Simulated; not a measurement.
# Where Mg_B puts its levels in the gap of MgB2C2 (Pnnm), part 2 of 2

Wanted: the transition levels of a antisite in MgB2C2 (Pnnm), from a cell of 80 host atoms with 1 B taken out and 1 Mg put in.

Place-levels on PBEsol runs: charge-transition levels and formation energies with image-charge correction and potential alignment at the atomic sites.

So far. Step 3 (place-levels, PBEsol): Under PBEsol the gap is 1.27 eV, (0/−1) 0.69 eV.

## (4) Effect of the sampling

The relaxations' own energies give the levels at their sampling, for comparison.

levels.relax_mesh.yaml is levels.point.yaml with these lines changed:

```diff
-  run: host.point.run
-states: [qm1.point.run, q0_M1.point.run]
-geometry_from:
-  qm1.point.run: qm1.relax.run
-  q0_M1.point.run: q0_M1.relax.run
-  host.point.run: host.relax.run
+  run: host.relax.run
+states: [qm1.relax.run, q0_M1.relax.run]
```

Launch:

```
$ dft place-levels levels.relax_mesh.yaml -- --threads 4 --pin off --max-ram 6594MiB
```

Numbers of over 12 decimals in the logs are rounded to 6 here.

The program printed:

```text
(0/-1) 0.743 eV above the valence edge, 0.549 eV under the conduction edge
formation energy of charge 0: +3.433 eV with the Fermi level at the valence edge
formation energy of charge -1: +4.176 eV with the Fermi level at the valence edge
[...]
[... the lines on each state left out ...]
```

It took 30 s on 4 threads of Arm Neoverse V2, shared host.

Levels between neighbouring charges, in eV above the valence top:

```tsv
	gap (eV)	(0/−1)
the zone centre alone	1.29	0.74
a 2×2×2 shifted mesh	1.27	0.69
```

Going from the zone centre alone to a 2×2×2 shifted mesh moves the levels that carry no band-filling term by up to 0.05 eV and formation energies against the elements by up to 0.34 eV.

## (5) Levels against the band edges, r2SCAN

r2SCAN on the same structure is run to see how far the result rests on the functional, though not on the errors that semilocal functionals share; the sampling changes too, to the zone centre alone, so differences hold both changes.

The input, qm1.r2scan/input.yaml:

```yaml
crystal:
  checkpoint: "../qm1.relax.run"
  host: checkpoint
total_charge: -1
basis:
  ecutwfc: 500
  xc_grid: 2
hamiltonian:
  xc: r2scan
kpoints:
  mp_grid: { grid: [1, 1, 1] }
scf:
  occupations: { method: fermi_dirac, width: 0.01 }
  max_iter: 100
output:
  forces: true
  eigenvalues: true
  charged_corrections:
    epsilon: [10.49, 6.47, 9.37]
    static_epsilon: [15.98, 10.31, 13.23]
    defect_position: [0.423087, 0.806538, 0.5]
  eigenstates: { localisation: true }
  populations: true
  band_densities: [{ bands: [v1, v1] }, { bands: [c1, c1] }]
  write_density: true
  write_potential: true
  volumetric_format: npy
  elf: true
checkpoint:
  write: "../qm1.r2scan.run"
  compress: false
  write_wavefunctions: false
  write_every: 100000
```

It took 12 s on 4 threads of Arm Neoverse V2, shared host; peak memory 1.2 GiB; 47 s of CPU time.

The input, levels.r2scan.yaml:

```yaml
host:
  run: host.r2scan.run
states: [qm1.r2scan.run, q0_M1.r2scan.run]
geometry_from:
  qm1.r2scan.run: qm1.relax.run
  q0_M1.r2scan.run: q0_M1.relax.run
  host.r2scan.run: host.relax.run
chemical_potentials:
  B:
    energy: -156.553983
    dataset: "<sha256 of the dataset>"
  Mg:
    energy: -1926.408907
    dataset: "<sha256 of the dataset>"
```

Launch:

```
$ dft place-levels levels.r2scan.yaml -- --threads 4 --pin off --max-ram 6594MiB
```

The program printed:

```text
(0/-1) 0.893 eV above the valence edge, 0.719 eV under the conduction edge
formation energy of charge 0: +3.649 eV with the Fermi level at the valence edge
formation energy of charge -1: +4.542 eV with the Fermi level at the valence edge
  edges by r2scan of host.levels_from (<dir>), its mesh sampled to repeats of 8.53 Å (the valence edge +0.000 eV and the conduction edge -0.016 eV from those of the host's own run), gap 1.612 eV; the host is sampled to repeats of 8.53 Å
[... the lines on each state left out ...]
```

The job ended after 54 s (4 threads).

Under r2SCAN the gap is 1.61 eV, (0/−1) 0.89 eV.

## (6) Levels against the band edges, LDA

LDA on the same structure is run to see how far the result rests on the functional, though not on the errors that semilocal functionals share.

The input, qm1.lda/input.yaml:

```yaml
crystal:
  checkpoint: "../qm1.relax.run"
  host: checkpoint
total_charge: -1
basis:
  ecutwfc: 420
  xc_grid: 2
hamiltonian:
  xc: lda
kpoints:
  mp_grid: { grid: [1, 1, 1] }
scf:
  occupations: { method: fermi_dirac, width: 0.01 }
  max_iter: 100
output:
  forces: true
  eigenvalues: true
  charged_corrections:
    epsilon: [10.49, 6.47, 9.37]
    static_epsilon: [15.98, 10.31, 13.23]
    defect_position: [0.423087, 0.806538, 0.5]
checkpoint:
  write: "../qm1.lda.run"
  compress: false
  write_wavefunctions: false
  write_every: 100000
```

It took 4.7 s on 4 threads; peak memory 0.84 GiB.

The input, levels.lda.yaml:

```yaml
host:
  run: host.lda.run
states: [qm1.lda.run, q0_M1.lda.run]
geometry_from:
  qm1.lda.run: qm1.relax.run
  q0_M1.lda.run: q0_M1.relax.run
  host.lda.run: host.relax.run
chemical_potentials:
  B:
    energy: -149.773834
    dataset: "<sha256 of the dataset>"
  Mg:
    energy: -1901.605549
    dataset: "<sha256 of the dataset>"
```

Launch:

```
$ dft place-levels levels.lda.yaml -- --threads 4 --pin off --max-ram 6594MiB
```

The program printed:

```text
(0/-1) 0.710 eV above the valence edge, 0.589 eV under the conduction edge
formation energy of charge 0: +3.342 eV with the Fermi level at the valence edge
formation energy of charge -1: +4.052 eV with the Fermi level at the valence edge
  edges by lda of host.levels_from (<dir>), its mesh sampled to repeats of 8.53 Å (the valence edge -0.000 eV and the conduction edge -0.012 eV from those of the host's own run), gap 1.299 eV; the host is sampled to repeats of 8.53 Å
[... the lines on each state left out ...]
```

Wall time 30 s (4 threads).

Under LDA the gap is 1.30 eV, (0/−1) 0.71 eV; the stage before (r2SCAN) gave a gap of 1.61 eV and levels within 0.18 eV of these.

## (7) Cost and result

Levels between neighbouring charges, in eV above each run's own valence top:

```tsv
	gap (eV)	(0/−1)	CPU time a state at this stage (restarts are quicker than cold starts)
PBEsol, 2×2×2 shifted mesh	1.27	0.69	6.3 min
r2SCAN on PBEsol structures, zone centre alone	1.61	0.89	1.9 min
LDA on PBEsol structures, zone centre alone	1.30	0.71	33 s
```

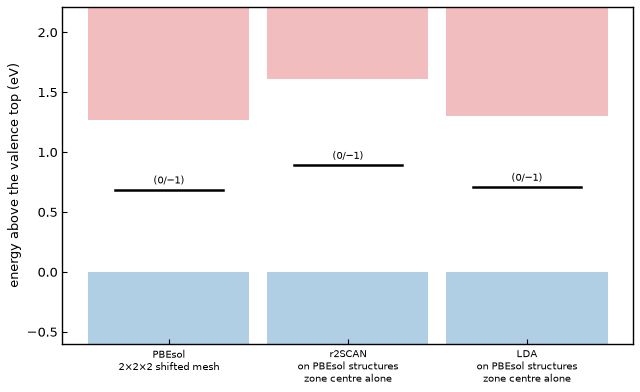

Levels between stable charges at each rung, each against its own band edges (shaded).

## (8) What came out

```yaml
gap_of_the_host: 1.27 eV (PBEsol)
level_0_minus_1: 0.69 eV above the valence top
lowest_of_the_charges_placed_just_above_the_valence_top_0p02_ev: 0
lowest_of_the_charges_placed_just_below_the_conduction_bottom_0p02_ev: −1
lowest_formation_energy_at_mid_gap_of_the_charges_run_elemental_references: 3.78 eV
```

Of the charges placed (−1 and 0), the lowest changes at 0.69 eV (0/−1) above the valence top, in a gap of 1.27 eV. Charges above 0 and below −1 were not placed, so these runs say nothing of levels that involve them. States placed: 0 at 1 μB; −1 at 0 μB. Other spin states or structures, where not listed, weren't placed. At charge −1 and 0 the atom put in ends up to 1.1 Å from its starting place, so the name tells the start alone and the levels can join different sites. Going from the zone centre alone to a 2×2×2 shifted mesh moves the levels that carry no band-filling term by up to 0.05 eV and formation energies against the elements by up to 0.34 eV. Charge −1 ran without spin polarisation alone, with filled and empty levels under 1 eV apart; a triplet, if lower, would move its levels. Keep in mind: the images are only 8.5 Å apart; PBEsol makes the gap too small and tends to spread out bound carriers; force components of up to 0.36 eV/Å remain in a run at the final settings.

[Logs are printed without paths, hosts, clocks, repeated set-up lines and the standing remarks that a program may print on its own settings, such as how far it seeks lower states.]

[Hosts, paths, dates, database ids (printed as entryN), source tags and the programs' standing remarks are cut or masked in the printed files.]

[Where a table of states has a column of steps, it counts the stored structures, which are thinned; the runs took as many ionic steps or more.]

[A defect's name tells the site on which it was built; relaxed atoms can leave that site.]

[For some hosts the program warned that the k-mesh of the response run may be too coarse for force constants and the static dielectric constant; such warnings are not shown here.]
